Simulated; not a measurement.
**H₃O (doublet): PBE, revPBE, r2SCAN, PBE0, B3LYP, wB97M-V, HSE06, B2PLYP, RPA-PBE over a scan of the distance O1–H3 along a hydrogen transfer, 6-31G**

Aim: run H₃O (doublet) with these functionals over a scan of the distance O1–H3 along a hydrogen transfer, and hold them against the top wave-function level at the same points.

Method: 6-31G, all electrons in the functionals, frozen cores in the correlation of double hybrids and RPA; program: unnamed code, Gaussian basis.

To be run: PBE, revPBE, r2SCAN, PBE0, B3LYP, wB97M-V, HSE06, B2PLYP, RPA-PBE, at 0.892 Å; 0.960 Å; 1.028 Å; 1.097 Å; 1.165 Å; 1.234 Å; 1.302 Å; 1.371 Å; 1.439 Å (not every functional at every point).

13 further runs of the same task are left out: 2 that didn't finish, 11 set aside as unsound or not needed.

### Step 1. What is computed

The geometry derives from fragments relaxed apart (PBE0/def2-TZVP) and kept rigid, so it is no stationary point. A hydrogen atom is moved between rigid fragments.

4 atoms, charge 0, spin multiplicity 2.

Atoms are counted from 1 here; the program's logs count them from 0.

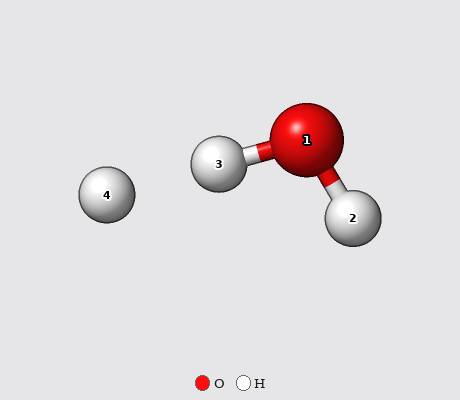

The geometry (oxygen red, hydrogen white); atoms are numbered from 1 in the order of the file.

No dispersion term is added; wB97M-V holds VV10 nonlocal correlation. B3LYP takes the VWN-RPA correlation. HSE06 is the plane-wave form.

The geometry shown and the zero of energy belong to the point 0.960 Å. The yardstick, FCI, and other wave-function levels (R restricted, U unrestricted, valence and pair active spaces) come from earlier runs.

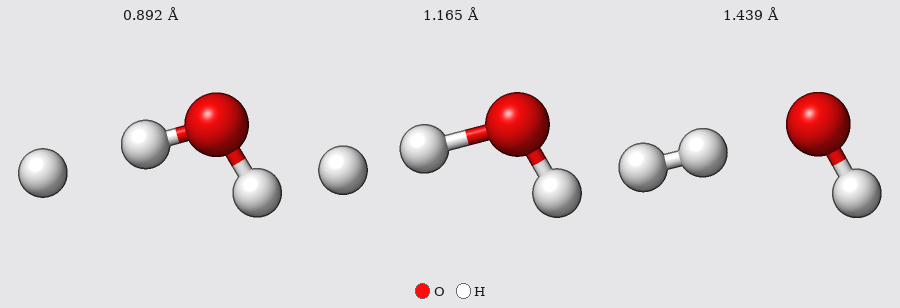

Three points of the scan; sticks are drawn by distance.

### Step 2. PBE, 0.960 Å

The input, in.yaml:

```yaml
crystal:
  periodic: [false, false, false]
  atoms:
    - {symbol: O, position_ang: [-0.153349, -0.049094, 0.000000]}
    - {symbol: H, position_ang: [-0.402659, 0.877481, 0.000000]}
    - {symbol: H, position_ang: [0.806180, -0.049094, 0.000000]}
    - {symbol: H, position_ang: [2.030651, -0.049094, 0.000000]}
basis:
  gaussian: {orbitals: 6-31G}
magnetization: {spin_polarized: true, initial_magnetization: 1}
hamiltonian: {xc: {name: PBE}}
output: {orbitals: {seedname: orbitals}}
```

On the command line:

```bash
$ dft run in.yaml --threads 1 --pin off --events-out ev --progress --plain --max-ram 2393MiB
```

What it wrote:

```text
Functional definition: PBE
  name "PBE"
  cite "Perdew, Burke & Ernzerhof, Phys. Rev. Lett. 77, 3865 (1996) doi:10.1103/PhysRevLett.77.3865"
  parent pbe
  parameter kappa = 0.804
  parameter beta = 0.06672455060314922
  exchange = pbe_x(kappa = kappa, mu = beta*pi^2/3)
  correlation = pbe_c(beta = beta)
171 factors; integrals over basis functions are off by at most 4.0e-4 eV
mean field evaluation 1: about -2084.7560 eV, gradient 3.7e1 eV
mean field evaluation 2: about -2060.5971 eV, gradient 7.7e1 eV
mean field evaluation 4: about -2089.5514 eV, gradient 1.3e0 eV
mean field evaluation 8: about -2089.5555 eV, gradient 1.6e-2 eV
mean field -2089.55550356 eV, -76.7897484041 hartree, gradient 1.8e-5 eV, S^2 0.751789; 0 other end points of the search recorded, 0 dependent functions left out
reference -2089.55552213 eV, -76.7897490867 hartree; 6, 5 occupied and 9, 10 virtual orbitals, 171 factors
Total energy: -2089.55552213 eV, -76.7897490867 hartree
```

Run time: 0.21 s. Hardware: 1 thread of Intel Xeon Platinum 8488C, shared host.

From the report: ⟨S²⟩ of the determinant 0.752 (pure doublet: 0.75).

### Step 3. PBE, 1.028 Å

The input, in.yaml:

```yaml
crystal:
  periodic: [false, false, false]
  atoms:
    - {symbol: O, position_ang: [-0.156977, -0.049094, 0.000000]}
    - {symbol: H, position_ang: [-0.406287, 0.877481, 0.000000]}
    - {symbol: H, position_ang: [0.871023, -0.049094, 0.000000]}
    - {symbol: H, position_ang: [2.027023, -0.049094, 0.000000]}
basis:
  gaussian: {orbitals: 6-31G}
magnetization: {spin_polarized: true, initial_magnetization: 1}
hamiltonian: {xc: {name: PBE}}
output: {orbitals: {seedname: orbitals}}
```

The command is unchanged.

What it wrote (excerpt; [...] marks lines left out):

```text
Functional definition: PBE
  name "PBE"
  cite "Perdew, Burke & Ernzerhof, Phys. Rev. Lett. 77, 3865 (1996) doi:10.1103/PhysRevLett.77.3865"
  parent pbe
[...]
171 factors; integrals over basis functions are off by at most 5.0e-4 eV
[...]
mean field -2089.62691059 eV, -76.7923725643 hartree, gradient 3.3e-5 eV, S^2 0.752816; 3 other end points of the search recorded, 0 dependent functions left out
reference -2089.62692881 eV, -76.7923732337 hartree; 6, 5 occupied and 9, 10 virtual orbitals, 171 factors
Total energy: -2089.62692881 eV, -76.7923732337 hartree
```

Wall time 0.33 s (1 thread of Intel Xeon Platinum 8488C, shared host).

From the report: ⟨S²⟩ of the determinant 0.753 (pure doublet: 0.75).

From 0.960 Å: -1.6 kcal/mol.

### Step 4. PBE, 1.097 Å

The input, in.yaml:

```yaml
crystal:
  periodic: [false, false, false]
  atoms:
    - {symbol: O, position_ang: [-0.160633, -0.049094, 0.000000]}
    - {symbol: H, position_ang: [-0.409943, 0.877481, 0.000000]}
    - {symbol: H, position_ang: [0.936367, -0.049094, 0.000000]}
    - {symbol: H, position_ang: [2.023367, -0.049094, 0.000000]}
basis:
  gaussian: {orbitals: 6-31G}
magnetization: {spin_polarized: true, initial_magnetization: 1}
hamiltonian: {xc: {name: PBE}}
output: {orbitals: {seedname: orbitals}}
```

Same command.

What it wrote (excerpt; [...] marks lines left out):

```text
Functional definition: PBE
  name "PBE"
  cite "Perdew, Burke & Ernzerhof, Phys. Rev. Lett. 77, 3865 (1996) doi:10.1103/PhysRevLett.77.3865"
  parent pbe
[...]
171 factors; integrals over basis functions are off by at most 5.8e-4 eV
[...]
mean field -2089.59715303 eV, -76.7912789941 hartree, gradient 6.2e-5 eV, S^2 0.754054; 3 other end points of the search recorded, 0 dependent functions left out
reference -2089.59717080 eV, -76.7912796470 hartree; 6, 5 occupied and 9, 10 virtual orbitals, 171 factors
Total energy: -2089.59717080 eV, -76.7912796470 hartree
```

Run time: 0.36 s. Hardware: 1 thread of Intel Xeon Platinum 8488C, shared host.

From the report: ⟨S²⟩ of the determinant 0.754 (pure doublet: 0.75).

From 0.960 Å: -1.0 kcal/mol.

### Step 5. revPBE, 0.960 Å

The input, in.yaml:

```yaml
crystal:
  periodic: [false, false, false]
  atoms:
    - {symbol: O, position_ang: [-0.153349, -0.049094, 0.000000]}
    - {symbol: H, position_ang: [-0.402659, 0.877481, 0.000000]}
    - {symbol: H, position_ang: [0.806180, -0.049094, 0.000000]}
    - {symbol: H, position_ang: [2.030651, -0.049094, 0.000000]}
basis:
  gaussian: {orbitals: 6-31G}
magnetization: {spin_polarized: true, initial_magnetization: 1}
hamiltonian: {xc: {name: revPBE}}
```

The command is unchanged.

What it wrote (excerpt; [...] marks lines left out):

```text
Functional definition: revPBE
  name "revPBE"
  cite "Zhang & Yang, Phys. Rev. Lett. 80, 890 (1998) doi:10.1103/PhysRevLett.80.890"
  cite "Perdew, Burke & Ernzerhof, Phys. Rev. Lett. 77, 3865 (1996) doi:10.1103/PhysRevLett.77.3865"
[...]
171 factors; integrals over basis functions are off by at most 4.0e-4 eV
[...]
mean field -2091.29775689 eV, -76.8537750331 hartree, gradient 2.1e-5 eV, S^2 0.751872; 0 other end points of the search recorded, 0 dependent functions left out
reference -2091.29778001 eV, -76.8537758828 hartree; 6, 5 occupied and 9, 10 virtual orbitals, 171 factors
Total energy: -2091.29778001 eV, -76.8537758828 hartree
```

Wall time 0.21 s (1 thread of Intel Xeon Platinum 8488C, shared host).

From the report: ⟨S²⟩ of the determinant 0.752 (pure doublet: 0.75).

### Step 6. revPBE, 1.028 Å

The input, in.yaml:

```yaml
crystal:
  periodic: [false, false, false]
  atoms:
    - {symbol: O, position_ang: [-0.156977, -0.049094, 0.000000]}
    - {symbol: H, position_ang: [-0.406287, 0.877481, 0.000000]}
    - {symbol: H, position_ang: [0.871023, -0.049094, 0.000000]}
    - {symbol: H, position_ang: [2.027023, -0.049094, 0.000000]}
basis:
  gaussian: {orbitals: 6-31G}
magnetization: {spin_polarized: true, initial_magnetization: 1}
hamiltonian: {xc: {name: revPBE}}
```

Same command.

What it wrote (excerpt; [...] marks lines left out):

```text
Functional definition: revPBE
  name "revPBE"
  cite "Zhang & Yang, Phys. Rev. Lett. 80, 890 (1998) doi:10.1103/PhysRevLett.80.890"
  cite "Perdew, Burke & Ernzerhof, Phys. Rev. Lett. 77, 3865 (1996) doi:10.1103/PhysRevLett.77.3865"
[...]
171 factors; integrals over basis functions are off by at most 5.0e-4 eV
[...]
mean field -2091.37308091 eV, -76.8565431397 hartree, gradient 3.8e-5 eV, S^2 0.752959; 3 other end points of the search recorded, 0 dependent functions left out
reference -2091.37310359 eV, -76.8565439733 hartree; 6, 5 occupied and 9, 10 virtual orbitals, 171 factors
Total energy: -2091.37310359 eV, -76.8565439733 hartree
```

It took 0.33 s on 1 thread of Intel Xeon Platinum 8488C, shared host.

From the report: ⟨S²⟩ of the determinant 0.753 (pure doublet: 0.75).

From 0.960 Å: -1.7 kcal/mol.

### Step 7. revPBE, 1.097 Å

The input, in.yaml:

```yaml
crystal:
  periodic: [false, false, false]
  atoms:
    - {symbol: O, position_ang: [-0.160633, -0.049094, 0.000000]}
    - {symbol: H, position_ang: [-0.409943, 0.877481, 0.000000]}
    - {symbol: H, position_ang: [0.936367, -0.049094, 0.000000]}
    - {symbol: H, position_ang: [2.023367, -0.049094, 0.000000]}
basis:
  gaussian: {orbitals: 6-31G}
magnetization: {spin_polarized: true, initial_magnetization: 1}
hamiltonian: {xc: {name: revPBE}}
```

Same command.

What it wrote (excerpt; [...] marks lines left out):

```text
Functional definition: revPBE
  name "revPBE"
  cite "Zhang & Yang, Phys. Rev. Lett. 80, 890 (1998) doi:10.1103/PhysRevLett.80.890"
  cite "Perdew, Burke & Ernzerhof, Phys. Rev. Lett. 77, 3865 (1996) doi:10.1103/PhysRevLett.77.3865"
[...]
171 factors; integrals over basis functions are off by at most 5.8e-4 eV
[...]
mean field -2091.34969941 eV, -76.8556838857 hartree, gradient 6.4e-5 eV, S^2 0.754271; 3 other end points of the search recorded, 0 dependent functions left out
reference -2091.34972154 eV, -76.8556846989 hartree; 6, 5 occupied and 9, 10 virtual orbitals, 171 factors
Total energy: -2091.34972154 eV, -76.8556846989 hartree
```

Wall time 0.36 s (1 thread of Intel Xeon Platinum 8488C, shared host).

From the report: ⟨S²⟩ of the determinant 0.754 (pure doublet: 0.75).

From 0.960 Å: -1.2 kcal/mol.

### Step 8. r2SCAN, 0.960 Å

The input, in.yaml:

```yaml
crystal:
  periodic: [false, false, false]
  atoms:
    - {symbol: O, position_ang: [-0.153349, -0.049094, 0.000000]}
    - {symbol: H, position_ang: [-0.402659, 0.877481, 0.000000]}
    - {symbol: H, position_ang: [0.806180, -0.049094, 0.000000]}
    - {symbol: H, position_ang: [2.030651, -0.049094, 0.000000]}
basis:
  gaussian: {orbitals: 6-31G}
magnetization: {spin_polarized: true, initial_magnetization: 1}
hamiltonian: {xc: {name: r2SCAN}}
```

The command is unchanged.

What it wrote (excerpt; [...] marks lines left out):

```text
Functional definition: r2SCAN
  name "r2SCAN"
  cite "Furness, Kaplan, Ning, Perdew & Sun, J. Phys. Chem. Lett. 11, 8208 (2020) doi:10.1021/acs.jpclett.0c02405"
  cite "Furness, Kaplan, Ning, Perdew & Sun, J. Phys. Chem. Lett. 11, 9248 (2020) doi:10.1021/acs.jpclett.0c03077"
  parent r2scan
[...]
171 factors; integrals over basis functions are off by at most 4.0e-4 eV
[...]
mean field -2090.84322301 eV, -76.8370712213 hartree, gradient 4.6e-5 eV, S^2 0.752868; 0 other end points of the search recorded, 0 dependent functions left out
reference -2090.84322752 eV, -76.8370713868 hartree; 6, 5 occupied and 9, 10 virtual orbitals, 171 factors
Total energy: -2090.84322752 eV, -76.8370713868 hartree
```

Wall time 0.45 s (1 thread of Intel Xeon Platinum 8488C, shared host).

From the report: ⟨S²⟩ of the determinant 0.753 (pure doublet: 0.75).

### Step 9. r2SCAN, 1.028 Å

The input, in.yaml:

```yaml
crystal:
  periodic: [false, false, false]
  atoms:
    - {symbol: O, position_ang: [-0.156977, -0.049094, 0.000000]}
    - {symbol: H, position_ang: [-0.406287, 0.877481, 0.000000]}
    - {symbol: H, position_ang: [0.871023, -0.049094, 0.000000]}
    - {symbol: H, position_ang: [2.027023, -0.049094, 0.000000]}
basis:
  gaussian: {orbitals: 6-31G}
magnetization: {spin_polarized: true, initial_magnetization: 1}
hamiltonian: {xc: {name: r2SCAN}}
```

Same command.

What it wrote (excerpt; [...] marks lines left out):

```text
Functional definition: r2SCAN
  name "r2SCAN"
  cite "Furness, Kaplan, Ning, Perdew & Sun, J. Phys. Chem. Lett. 11, 8208 (2020) doi:10.1021/acs.jpclett.0c02405"
  cite "Furness, Kaplan, Ning, Perdew & Sun, J. Phys. Chem. Lett. 11, 9248 (2020) doi:10.1021/acs.jpclett.0c03077"
  parent r2scan
[...]
171 factors; integrals over basis functions are off by at most 5.0e-4 eV
[...]
mean field -2090.89035657 eV, -76.8388033476 hartree, gradient 5.8e-5 eV, S^2 0.754826; 0 other end points of the search recorded, 0 dependent functions left out
reference -2090.89036102 eV, -76.8388035112 hartree; 6, 5 occupied and 9, 10 virtual orbitals, 171 factors
Total energy: -2090.89036102 eV, -76.8388035112 hartree
```

Run time: 0.45 s. Hardware: 1 thread of Intel Xeon Platinum 8488C, shared host.

From the report: ⟨S²⟩ of the determinant 0.755 (pure doublet: 0.75).

From 0.960 Å: -1.1 kcal/mol.

### Step 10. r2SCAN, 1.097 Å

The input, in.yaml:

```yaml
crystal:
  periodic: [false, false, false]
  atoms:
    - {symbol: O, position_ang: [-0.160633, -0.049094, 0.000000]}
    - {symbol: H, position_ang: [-0.409943, 0.877481, 0.000000]}
    - {symbol: H, position_ang: [0.936367, -0.049094, 0.000000]}
    - {symbol: H, position_ang: [2.023367, -0.049094, 0.000000]}
basis:
  gaussian: {orbitals: 6-31G}
magnetization: {spin_polarized: true, initial_magnetization: 1}
hamiltonian: {xc: {name: r2SCAN}}
```

Launched as before.

What it wrote (excerpt; [...] marks lines left out):

```text
Functional definition: r2SCAN
  name "r2SCAN"
  cite "Furness, Kaplan, Ning, Perdew & Sun, J. Phys. Chem. Lett. 11, 8208 (2020) doi:10.1021/acs.jpclett.0c02405"
  cite "Furness, Kaplan, Ning, Perdew & Sun, J. Phys. Chem. Lett. 11, 9248 (2020) doi:10.1021/acs.jpclett.0c03077"
  parent r2scan
[...]
171 factors; integrals over basis functions are off by at most 5.8e-4 eV
[...]
mean field -2090.83501190 eV, -76.8367694683 hartree, gradient 8.6e-5 eV, S^2 0.757522; 0 other end points of the search recorded, 0 dependent functions left out
reference -2090.83501629 eV, -76.8367696299 hartree; 6, 5 occupied and 9, 10 virtual orbitals, 171 factors
Total energy: -2090.83501629 eV, -76.8367696299 hartree
```

Run time: 0.48 s. Hardware: 1 thread of Intel Xeon Platinum 8488C, shared host.

From the report: ⟨S²⟩ of the determinant 0.758 (pure doublet: 0.75).

From 0.960 Å: +0.2 kcal/mol.

### Step 11. PBE0, 0.960 Å

The input, in.yaml:

```yaml
crystal:
  periodic: [false, false, false]
  atoms:
    - {symbol: O, position_ang: [-0.153349, -0.049094, 0.000000]}
    - {symbol: H, position_ang: [-0.402659, 0.877481, 0.000000]}
    - {symbol: H, position_ang: [0.806180, -0.049094, 0.000000]}
    - {symbol: H, position_ang: [2.030651, -0.049094, 0.000000]}
basis:
  gaussian: {orbitals: 6-31G}
magnetization: {spin_polarized: true, initial_magnetization: 1}
hamiltonian: {xc: {name: PBE0}}
output: {orbitals: {seedname: orbitals}}
```

The command is unchanged.

What it wrote (excerpt; [...] marks lines left out):

```text
Functional definition: PBE0
  name "PBE0"
  cite "Adamo & Barone, J. Chem. Phys. 110, 6158 (1999) doi:10.1063/1.478522"
  cite "Perdew, Burke & Ernzerhof, Phys. Rev. Lett. 77, 3865 (1996) doi:10.1103/PhysRevLett.77.3865"
  parent pbe
[...]
171 factors; integrals over basis functions are off by at most 4.0e-4 eV
[...]
mean field -2089.60735662 eV, -76.7916539690 hartree, gradient 2.1e-5 eV, S^2 0.752694; 0 other end points of the search recorded, 0 dependent functions left out
reference -2089.60737077 eV, -76.7916544889 hartree; 6, 5 occupied and 9, 10 virtual orbitals, 171 factors
Total energy: -2089.60737077 eV, -76.7916544889 hartree
```

Wall time 0.24 s (1 thread of Intel Xeon Platinum 8488C, shared host).

From the report: ⟨S²⟩ of the determinant 0.753 (pure doublet: 0.75).

[end of part 1 of 3]
